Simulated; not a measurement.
# Geometry relaxation of Ga$_{23}$CuN$_{24}$ (part 1 of 4)

Ga$_{23}$CuN$_{24}$ (defect cell, 48 atoms in the cell), computed with DFT PBE, scalar-relativistic, plane waves, PAW, spin-polarised.

The structure derives from a Materials Project entry. It belongs to a series of runs on one base structure; here: Cu on a Ga site (b), charge +0, atoms relaxed at the host's cell, started again with a moment of 4 μB.

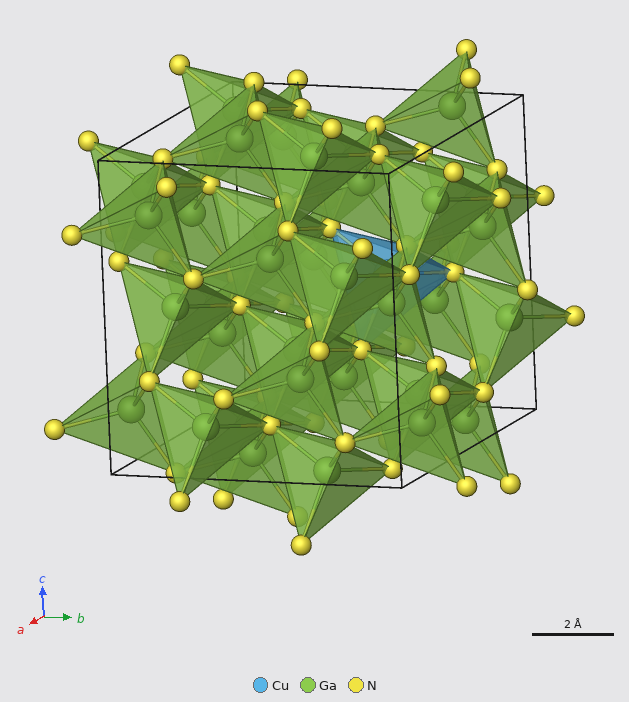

The starting structure (polyhedral view of the cell of the calculation, seen slightly off an axis; polyhedra are completed across the faces of the cell). An atom can appear more than once, as a periodic image.

The input:
```yaml
crystal:
  lattice:
    - [-3.2183708174, 5.5743817732, 5.2431684262]
    - [-3.2183708173, -5.5743817732, 5.2431684262]
    - [6.4367416346, 1.0e-10, 5.2431684262]
  atoms:
    - { symbol: Cu, position: [0.3336671647, 0.667000498, 0.5003338314], spin: 4.0 }
    - { symbol: Ga, position: [0.6660075291, 0.4998150295, 0.3335680072] }
    - { symbol: Ga, position: [1.0008055164, 0.8325062371, 0.6665513286] }
    - { symbol: Ga, position: [0.1664816962, 0.5002346739, 0.8326741957] }
    - { symbol: Ga, position: [0.4991729038, 0.8332179952, 0.1674721831] }
    - { symbol: Ga, position: [0.1669013406, 0.9993408624, 0.3331483629] }
    - { symbol: Ga, position: [0.4998846619, 0.3341388497, 0.6658395704] }
    - { symbol: Ga, position: [0.8329775158, 0.6660289875, 0.9998296765] }
    - { symbol: Ga, position: [0.8331630098, 0.1663108491, 0.4993623208] }
    - { symbol: Ga, position: [0.3326956541, 0.1664963432, 0.9996441824] }
    - { symbol: Ga, position: [0.6662674659, 0.9996007993, 0.8329341326] }
    - { symbol: Ga, position: [0.999613922, 0.3329472553, 0.1662805886] }
    - { symbol: Ga, position: [0.6664234236, 0.8326466268, 0.4996568169] }
    - { symbol: Ga, position: [1.0002773792, 0.666097603, 0.3330637729] }
    - { symbol: Ga, position: [0.3329901503, 0.9997567569, 0.6659799601] }
    - { symbol: Ga, position: [0.4993132934, 0.6663234836, 0.8330900903] }
    - { symbol: Ga, position: [0.8331219825, 0.9992825336, 0.1662422504] }
    - { symbol: Ga, position: [0.4996954338, 0.16619376, 0.333163741] }
    - { symbol: Ga, position: [0.8328604267, 0.4998304077, 0.6663621005] }
    - { symbol: Ga, position: [0.1664970743, 0.8330287672, 0.9995270933] }
    - { symbol: Ga, position: [0.1663971062, 0.3336107125, 0.4994309364] }
    - { symbol: Ga, position: [0.6659492003, 0.3329089171, 0.9997886491] }
    - { symbol: Ga, position: [0.9995755837, 0.1664553158, 0.832615867] }
    - { symbol: Ga, position: [0.3327642697, 0.4997304396, 0.1669440459] }
    - { symbol: "N", position: [0.4614704737, 0.794803807, 0.6281371404] }
    - { symbol: "N", position: [0.7921547135, 0.6250262644, 0.4585450057] }
    - { symbol: "N", position: [0.1253568405, 0.9588061666, 0.792028889] }
    - { symbol: "N", position: [0.2916929311, 0.6252116724, 0.9588213801] }
    - { symbol: "N", position: [0.6254728333, 0.9586955556, 0.2920235071] }
    - { symbol: "N", position: [0.291878339, 0.1254880468, 0.4583595977] }
    - { symbol: "N", position: [0.6253622223, 0.4586901738, 0.7921394999] }
    - { symbol: "N", position: [0.9586757516, 0.7917184212, 0.124984549] }
    - { symbol: "N", position: [0.9583178824, 0.2920090849, 0.6250517545] }
    - { symbol: "N", position: [0.4583850878, 0.2916512157, 0.1253424182] }
    - { symbol: "N", position: [0.7918806335, 0.1252139668, 0.9585473001] }
    - { symbol: "N", position: [0.1248144004, 0.4581477338, 0.2914810671] }
    - { symbol: "N", position: [0.4605033942, 0.6243962547, 0.2886484894] }
    - { symbol: "N", position: [0.7918145174, 0.4582039714, 0.1252002587] }
    - { symbol: "N", position: [0.1219818227, 0.7938367275, 0.457729588] }
    - { symbol: "N", position: [0.2910629213, 0.455315156, 0.6271700608] }
    - { symbol: "N", position: [0.6253566314, 0.7919672375, 0.9592015386] }
    - { symbol: "N", position: [0.291861898, 0.9587643652, 0.1251156305] }
    - { symbol: "N", position: [0.6254310319, 0.2917822972, 0.4585285647] }
    - { symbol: "N", position: [0.9584489638, 0.6251952314, 0.7920976986] }
    - { symbol: "N", position: [0.958533592, 0.1251478507, 0.2915373048] }
    - { symbol: "N", position: [0.4586339042, 0.1258682053, 0.7920232981] }
    - { symbol: "N", position: [0.7925348719, 0.9586899648, 0.6253005709] }
    - { symbol: "N", position: [0.1248706381, 0.2918669253, 0.958481184] }
  host:
    lattice:
      - [3.2183708173, 0.0, 0.0]
      - [-1.6091854087, 2.7871908866, 0.0]
      - [0.0, 0.0, 5.2431684262]
    atoms:
      - { symbol: Ga, position: [0.6666666667, 0.3333333333, 0.4991348648] }
      - { symbol: Ga, position: [0.3333333333, 0.6666666667, 0.9991348648] }
      - { symbol: "N", position: [0.6666666667, 0.3333333333, 0.8758651352] }
      - { symbol: "N", position: [0.3333333333, 0.6666666667, 0.3758651352] }
basis:
  ecutwfc: 420
  xc_grid: 2
kpoints:
  mp_grid: { grid: [2, 2, 2], shift: [0.5, 0.5, 0.5] }
hamiltonian:
  xc: pbe
scf:
  occupations: { method: gaussian, width: 0.01 }
output:
  forces: true
  stress: false
  eigenvalues: true
  populations: true
  charged_corrections:
    defect_position: [0.33304495, 0.66637829, 0.49971162]
    epsilon: [[10.4928, 0.0, 0.0], [0.0, 10.4928, 0.0], [0.0, 0.0, 11.6882]]
  write_density: true
  write_potential: true
  elf: true
  volumetric_format: npy
magnetization:
  spin_polarized: true
relax:
  adjacent_minimum: "off"
  f_tol: 0.025
  max_steps: 45
```

Machine: 4 threads of Arm Neoverse V2, 24 GiB of memory available, shared host.

Launched with:
```bash
dft run input.yaml --threads 4 --pin off --max-ram 10240MiB --backend cpu --events-out ev --progress --plain --runs-dir out
```

The program's output:
```
Engine: dft, aarch64-unknown-linux-gnu
Pseudopotentials: kind: paw
Pseudopotential: Cu, paw, valence charge 19, recommended cutoff 420 eV (normal), Cu.paw
Pseudopotential: Ga, paw, valence charge 13, recommended cutoff 420 eV (normal), Ga.paw
Pseudopotential: N, paw, valence charge 5, recommended cutoff 420 eV (normal), N.paw
Functional definition: PBE
  parameter kappa = 0.804
  parameter beta = 0.06672455060314922
  exchange = pbe_x(kappa = kappa, mu = beta*pi^2/3)
  correlation = pbe_c(beta = beta)
Crystal: 48 atoms, lattice volume = 564.388 Å³
Basis set: ecut = 420 eV, 11057 PW (Γ), exchange–correlation on 120×120×120 points (8 copies of the dense FFT grid, shifted against one another)
Bands: 269, of which v1, the nominal top of the filled ones, is band 219 counted from 1 (218 counted from 0)
Symmetry: 3 space group operations
Space group: R3 (ITA 146), of the structure as read, at distance tolerance 8.3e-5 Å
Magnetic group: BNS 146.10 (UNI 1240), of the structure as read, at distance tolerance 8.3e-5 Å
k-points: 2 of 8 (time reversal used)
Non-local potential: Cu, projectors of the file, l = 0: 3, l = 1: 2, l = 2: 3, l = 3: 1
Non-local potential: Ga, projectors of the file, l = 0: 2, l = 1: 2, l = 2: 3, l = 3: 1
Non-local potential: N, projectors of the file, l = 0: 2, l = 1: 2, l = 2: 1
PAW form: soft (Blöchl's): semilocal exchange-correlation on the pseudo side does not see the compensation charge
PAW one-centre angular grid: Cu, 590 points (default); XC on 64 Gauss nodes
PAW one-centre angular grid: Ga, 590 points (default); XC on 64 Gauss nodes
PAW one-centre angular grid: N, 110 points (default); XC on 64 Gauss nodes
Initial density: superposition of atomic densities (chi_scale 0.1, normalization cell, long waves kept (reshape's long-wave potential 0.01 eV rms))
Starting moments: Σ|m| = 4 μB on 1 of 48 sites
Initial wavefunctions: pseudopotential atomic-orbital guess
Functional: x = pbe(κ = 0.804, μ = 0.2195149727645171), c = pbe(β = 0.06672455060314922)
SCF iter   1: F=—  HF=-102884.448759 eV  |F-HF|=—  |Δ(HF+E_count)|=         —  Δρ=9.13e-2 (↑9.13e-2 ↓5.88e-2)  dr2=1.16e2  dr2_m=3.27e0  M=2.500 μB ∫|m|=3.248 μB  β_m=0.30  ethr=3.10e-3  ⟨swp⟩=6.0  Hψ=3640  notcnv=0
preconditioner: auto → Resta (q_TF=auto, 2.615 Å⁻¹)  ε∞=4.9  [insulator: Δε(μ)=0.054 eV  Ē_g=16.477 eV  σ=0.010 eV  W_gap=0.67  n_scr=166 (ndim 8)  ℏωp=32.4 eV  f_vac=0.000  D(μ)=38.57/eV (n_scr^D=412)  ε∞_Penn≈4.9]
spin=Collinear: Resta preconditioning applied to the charge; magnetization (m = ρ↑ − ρ↓) channel mixes plain (no charge-response kernel on spin).
SCF iter   2: F=—  HF=-102874.078353 eV  |F-HF|=—  |Δ(HF+E_count)|=    1.04e1  Δρ=1.10e-1 (↑4.64e-2 ↓1.10e-1)  dr2=3.46e1  dr2_m=2.68e1  M=1.023 μB ∫|m|=1.061 μB  β_m=0.30  ethr=3.10e-3  ⟨swp⟩=3.2  Hψ=2388  notcnv=0  defer=173
SCF iter   3: F=—  HF=-102869.128878 eV  |F-HF|=—  |Δ(HF+E_count)|=    4.95e0  Δρ=4.26e-2 (↑4.26e-2 ↓2.60e-2)  dr2=1.04e1  dr2_m=3.55e0  M=2.000 μB ∫|m|=2.026 μB  β_m=0.30  ethr=3.10e-3  ⟨swp⟩=3.8  Hψ=2361  notcnv=0  defer=171
SCF iter   4: F=—  HF=-102867.724874 eV  |F-HF|=—  |Δ(HF+E_count)|=    1.40e0  Δρ=3.03e-2 (↑2.89e-2 ↓3.03e-2)  dr2=1.39e0  dr2_m=3.94e0  M=2.000 μB ∫|m|=2.021 μB  β_m=0.30  ethr=2.37e-3  ⟨swp⟩=2.0  Hψ=1380  notcnv=0  defer=174
SCF iter   5: F=—  HF=-102867.864058 eV  |F-HF|=—  |Δ(HF+E_count)|=   1.39e-1  Δρ=2.90e-2 (↑1.82e-2 ↓2.90e-2)  dr2=7.70e-1  dr2_m=2.85e0  M=2.000 μB ∫|m|=2.031 μB  β_m=0.30  ethr=3.18e-4  ⟨swp⟩=2.0  Hψ=1514  notcnv=0  defer=174
SCF iter   6: F=—  HF=-102867.983137 eV  |F-HF|=—  |Δ(HF+E_count)|=   1.19e-1  Δρ=1.44e-2 (↑1.44e-2 ↓1.31e-2)  dr2=4.20e-2  dr2_m=9.58e-1  M=2.000 μB ∫|m|=2.043 μB  β_m=0.30  ethr=1.76e-4  ⟨swp⟩=2.5  Hψ=1603  notcnv=0  defer=174
SCF iter   7: F=—  HF=-102868.072720 eV  |F-HF|=—  |Δ(HF+E_count)|=   8.96e-2  Δρ=1.30e-2 (↑9.76e-3 ↓1.30e-2)  dr2=5.99e-2  dr2_m=6.64e-1  M=2.000 μB ∫|m|=2.050 μB  β_m=0.30  ethr=9.59e-6  ⟨swp⟩=2.5  Hψ=1988  notcnv=0  defer=174
SCF iter   8: F=—  HF=-102868.103271 eV  |F-HF|=—  |Δ(HF+E_count)|=   3.06e-2  Δρ=7.92e-3 (↑7.38e-3 ↓7.92e-3)  dr2=5.58e-3  dr2_m=3.02e-1  M=2.000 μB ∫|m|=2.061 μB  β_m=1.00  ethr=9.59e-6  ⟨swp⟩=2.2  Hψ=1455  notcnv=0  defer=174
SCF iter   9: F=—  HF=-102868.093410 eV  |F-HF|=—  |Δ(HF+E_count)|=   9.86e-3  Δρ=4.77e-4 (↑4.77e-4 ↓4.48e-4)  dr2=1.32e-3  dr2_m=5.70e-4  M=2.000 μB ∫|m|=2.088 μB  β_m=0.30  ethr=1.27e-6  ⟨swp⟩=2.5  Hψ=1812  notcnv=0  defer=174
SCF iter  10: F=—  HF=-102868.119760 eV  |F-HF|=—  |Δ(HF+E_count)|=   2.64e-2  Δρ=9.26e-4 (↑3.82e-4 ↓9.26e-4)  dr2=2.35e-3  dr2_m=2.06e-3  M=2.000 μB ∫|m|=2.089 μB  β_m=0.30  ethr=3.01e-7  ⟨swp⟩=2.0  Hψ=1782  notcnv=0  defer=174
Mixer restart at iter 10: flushing history
spin-set hold released at iteration 10 (site moments contracting): the magnetisation degrees of freedom join the quasi-Newton model from the next iteration; the mixer history was flushed
SCF iter  11: F=—  HF=-102868.133172 eV  |F-HF|=—  |Δ(HF+E_count)|=   1.34e-2  Δρ=5.11e-4 (↑5.11e-4 ↓2.87e-4)  dr2=2.87e-4  dr2_m=7.38e-4  M=2.000 μB ∫|m|=2.091 μB  β_m=0.59  ethr=3.01e-7  ⟨swp⟩=2.0  Hψ=1792  notcnv=0  defer=174
SCF iter  12: F=—  HF=-102868.160102 eV  |F-HF|=—  |Δ(HF+E_count)|=   2.69e-2  Δρ=4.61e-3 (↑6.16e-4 ↓4.61e-3)  dr2=1.26e-1  dr2_m=2.09e-2  M=2.000 μB ∫|m|=2.092 μB  β_m=0.29  ethr=6.55e-8  ⟨swp⟩=4.0  Hψ=2725  notcnv=0  defer=174  recentre
SCF iter  13: F=—  HF=-102868.146802 eV  |F-HF|=—  |Δ(HF+E_count)|=   1.33e-2  Δρ=3.71e-4 (↑3.12e-4 ↓3.71e-4)  dr2=1.35e-4  dr2_m=5.89e-4  M=2.000 μB ∫|m|=2.096 μB  β_m=0.62  ethr=6.55e-8  ⟨swp⟩=3.0  Hψ=3018  notcnv=0  defer=174
SCF iter  14: F=—  HF=-102868.147305 eV  |F-HF|=—  |Δ(HF+E_count)|=   5.03e-4  Δρ=9.39e-5 (↑4.70e-5 ↓9.39e-5)  dr2=3.66e-5  dr2_m=2.19e-5  M=2.000 μB ∫|m|=2.100 μB  β_m=0.72  ethr=3.08e-8  ⟨swp⟩=2.2  Hψ=1783  notcnv=0  defer=174
SCF iter  15: F=—  HF=-102868.147316 eV  |F-HF|=—  |Δ(HF+E_count)|=   1.03e-5  Δρ=7.47e-5 (↑3.03e-5 ↓7.47e-5)  dr2=5.36e-5  dr2_m=3.25e-6  M=2.000 μB ∫|m|=2.100 μB  β_m=0.63  ethr=3.57e-9  ⟨swp⟩=16.5  Hψ=10776  notcnv=0
SCF iter  16: F=—  HF=-102868.147314 eV  |F-HF|=—  |Δ(HF+E_count)|=   1.91e-6  Δρ=6.88e-5 (↑2.06e-5 ↓6.88e-5)  dr2=3.57e-5  dr2_m=3.21e-6  M=2.000 μB ∫|m|=2.100 μB  β_m=0.72  ethr=8.36e-9  ⟨swp⟩=2.0  Hψ=1673  notcnv=0
SCF iter  17: F=-102868.147309 eV  HF=-102868.147311 eV  |F-HF|=1.17e-6  |Δ(HF+E_count)|=   3.10e-6  Δρ=1.09e-5 (↑5.58e-6 ↓1.09e-5)  dr2=1.04e-6  dr2_m=6.60e-8  M=2.000 μB ∫|m|=2.100 μB  ethr=3.57e-9  ⟨swp⟩=8.5  Hψ=7126  notcnv=0
SCF 1 converged in 17 iterations: F = -102868.147309 eV  dr2 = 1.04e-6
  greatest PAW one-centre occupation: 1.000 electrons in one spin orbital (limit 2), on the Cu atom at site 0 (counted from 0), in its partial waves of l = 0
relax step   1: F+E_penalty+E_count = -102868.14730944 eV  Δ(F+E_penalty+E_count) = +0.000e0 eV  max|allowed force component| = 1.842e-2 eV/Å  Δτ_max = 0.0000 Å  (17 SCF iters, dr2 threshold 1.56e-5 eV, accepted)
Initial density: handed on by an earlier stage of this run
Starting moments: Σ|m| = 4 μB on 1 of 48 sites; this step starts from the density that it was given
Initial wavefunctions: those handed on with the density
iter 1 solved again at ethr=2.39e-10 eV; its pass at ethr=3.10e-3 eV (dr2=1.05e-6 eV) is discarded
SCF iter   1: F=—  HF=-102868.147311 eV  |F-HF|=—  |Δ(HF+E_count)|=         —  Δρ=1.09e-5 (↑5.58e-6 ↓1.09e-5)  dr2=1.04e-6  dr2_m=6.60e-8  M=2.000 μB ∫|m|=2.100 μB  β_m=0.30  ethr=2.39e-10  ⟨swp⟩=1.0  Hψ=2512  notcnv=0
preconditioner: auto → Resta (q_TF=auto, 2.615 Å⁻¹)  ε∞=5.0  [insulator: Δε(μ)=0.156 eV  Ē_g=16.174 eV  σ=0.010 eV  W_gap=1.00  n_scr=166 (ndim 8)  ℏωp=32.4 eV  f_vac=0.012  D(μ)=0.00/eV (n_scr^D=0)  ε∞_Penn≈5.0]
spin=Collinear: Resta preconditioning applied to the charge; magnetization (m = ρ↑ − ρ↓) channel mixes plain (no charge-response kernel on spin).
SCF iter   2: F=—  HF=-102868.147311 eV  |F-HF|=—  |Δ(HF+E_count)|=   2.36e-8  Δρ=1.41e-5 (↑2.51e-6 ↓1.41e-5)  dr2=1.21e-6  dr2_m=2.11e-7  M=2.000 μB ∫|m|=2.100 μB  β_m=0.30  ethr=2.39e-10  ⟨swp⟩=2.0  Hψ=1778  notcnv=0
iter 3 did not close the SCF: its close was put off for a magnetic moment that had not settled (scf_convergence_deferred on its scf_iter line)
SCF iter   3: F=-102868.147310 eV  HF=-102868.147310 eV  |F-HF|=8.73e-9  |Δ(HF+E_count)|=   9.81e-8  Δρ=2.52e-6 (↑1.83e-6 ↓2.52e-6)  dr2=4.56e-8  dr2_m=1.71e-8  M=2.000 μB ∫|m|=2.100 μB  β_m=0.57  ethr=2.28e-11  ⟨swp⟩=5.0  Hψ=6369  notcnv=0
iter 4 did not close the SCF: its close was put off for a magnetic moment that had not settled (scf_convergence_deferred on its scf_iter line)
SCF iter   4: F=-102868.147310 eV  HF=-102868.147311 eV  |F-HF|=3.38e-8  |Δ(HF+E_count)|=   2.56e-8  Δρ=2.48e-6 (↑9.30e-7 ↓2.48e-6)  dr2=4.78e-8  dr2_m=7.44e-9  M=2.000 μB ∫|m|=2.100 μB  β_m=0.58  ethr=1.04e-11  ⟨swp⟩=4.5  Hψ=5500  notcnv=0
SCF iter   5: F=-102868.147311 eV  HF=-102868.147311 eV  |F-HF|=2.98e-9  |Δ(HF+E_count)|=   2.91e-9  Δρ=8.98e-7 (↑2.27e-7 ↓8.98e-7)  dr2=4.82e-9  dr2_m=9.78e-10  M=2.000 μB ∫|m|=2.101 μB  ethr=1.04e-11  ⟨swp⟩=5.0  Hψ=6089  notcnv=0
SCF 2 converged in 5 iterations: F = -102868.147311 eV  dr2 = 4.82e-9
relax step   2: F+E_penalty+E_count = -102868.14731051 eV  Δ(F+E_penalty+E_count) = -1.069e-6 eV  max|allowed force component| = 1.838e-2 eV/Å  Δτ_max = 0.0000 Å  (5 SCF iters, accepted)
```

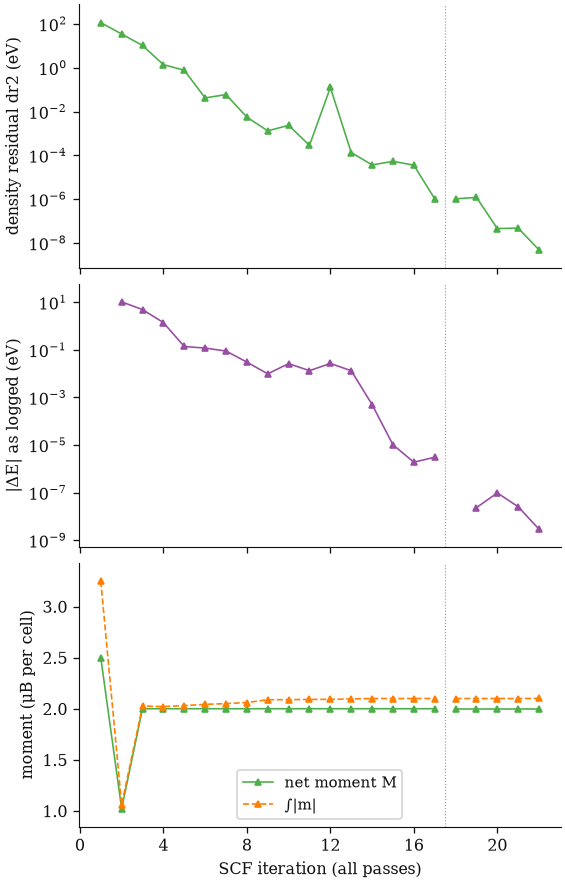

Convergence of the self-consistent field: density residual dr2, size of the energy change and magnetic moment against the SCF iteration. The dotted lines part the SCF passes of the relaxation: geometry steps, rejected trials and re-solves on a re-selected basis. The passes take 17 and 5 iterations. The net moment goes from 2.5 to 2.0 μB per cell, with excursions between 1.0 and 2.5 on the way.

```
SCF converged after 5 iterations
Magnetization: 2.0000 μB (220.0000 up, 218.0000 down)
Absolute magnetization: 2.1031 μB (∫|ρ↑−ρ↓|, with the PAW one-centre terms)
Spin contamination: 0.0042 ħ² per cell (⟨S²⟩ above its minimum at these occupations)
Per-site moments (μB) at R_I (Å): [(0.6442000004335201, 0.8257755414141745), (0.0025243452208574524, 0.8064197713864791), (0.0025258837304319953, 0.8066055794545187), (0.0025243452208575526, 0.8064197713864788), (0.0025258837304319905, 0.8066055794545198), (0.0025243452208573536, 0.8064197713864778), (0.002525883730431938, 0.8066055794545195), (0.0004515793513382444, 0.8111156022657545), (0.00045157935133769567, 0.8111156022657546), (0.0004515793513378876, 0.8111156022657556), (0.0011988838152737077, 0.8120533153087527), (0.0009706366982129852, 0.8111716421198729), (0.0019998755501177694, 0.8055866815708148), (0.002037324399265771, 0.8092453764267266), (0.001999875550117633, 0.8055866815708154), (0.0019998755501175213, 0.805586681570814), (5.291719458732149e-6, 0.8110531493163736), (0.00011242979865991806, 0.8108684953275168), (0.00011242979865971179, 0.8108684953275163), (0.00011242979865956149, 0.810868495327517), (0.002037324399266081, 0.8092453764267267), (5.291719459025594e-6, 0.8110531493163732), (5.2917194588203655e-6, 0.8110531493163734), (0.0020373243992659585, 0.8092453764267262), (0.16768573030033385, 0.805586681570814), (0.011761598305554162, 0.8108684953275163), (0.005735562845043917, 0.8111069277677723), (0.011761598305554292, 0.810868495327517), (0.005735562845043915, 0.8111069277677718), (0.01176159830555409, 0.8108684953275168), (0.005735562845044065, 0.8111069277677724), (0.010663260035191779, 0.8110531493163736), (0.010663260035191831, 0.8110531493163734), (0.010663260035191913, 0.8110531493163732), (0.004557220733843301, 0.8119711397512541), (0.010585078604184254, 0.8109207054147322), (0.18618367677924103, 0.8064197713864791), (0.020793109531102673, 0.8111716421198745), (0.18618367677924075, 0.8064197713864778), (0.18618367677924139, 0.8064197713864788), (0.0377210116027499, 0.8113339760077226), (0.009519867498506489, 0.8110573783214662), (0.009519867498506742, 0.8110573783214662), (0.009519867498506718, 0.8110573783214655), (0.020793109531102527, 0.8111716421198744), (0.037721011602749946, 0.8113339760077222), (0.03772101160275001, 0.8113339760077228), (0.020793109531102468, 0.8111716421198729)]
Free energy (F): -102868.147311 eV
Harris-Foulkes:  -102868.147311 eV  (|F-HF|=2.98e-9)
Internal energy: -102868.147311 eV  (E = F + TS)
E sigma→0 (E₀):  -102868.147311 eV
Fermi energy:    9.669291 eV
--- Per-component energies (eV) ---
  E_band       = -759.339285
  E_kinetic    = 6081.853497
  E_local      = -50832.184143  (includes V_loc(G=0)·N_el)
  E_nonlocal   = 11339.090231
  E_hartree    = 23217.307621
  E_xc         = -3100.831419
  E_vxc        = -3262.203092  (∫ρ·V_xc dr)
  E_paw        = -50551.752578  (= ΣΔE_a)
  E_vpaw       = -10520.517162  (= ΣTr[D̂ρ^β])
  E_aug_tail   = 0.002252  (compensation charges beyond the density's cutoff)
  E_ewald      = -39021.632771
  E_smearing   = -0.000000  (= −TS)
  E_closure    = 0.000000  (closes the sum)
  Σ components = -102868.147311   (vs F -102868.147311, Δ=0.00e0)
```
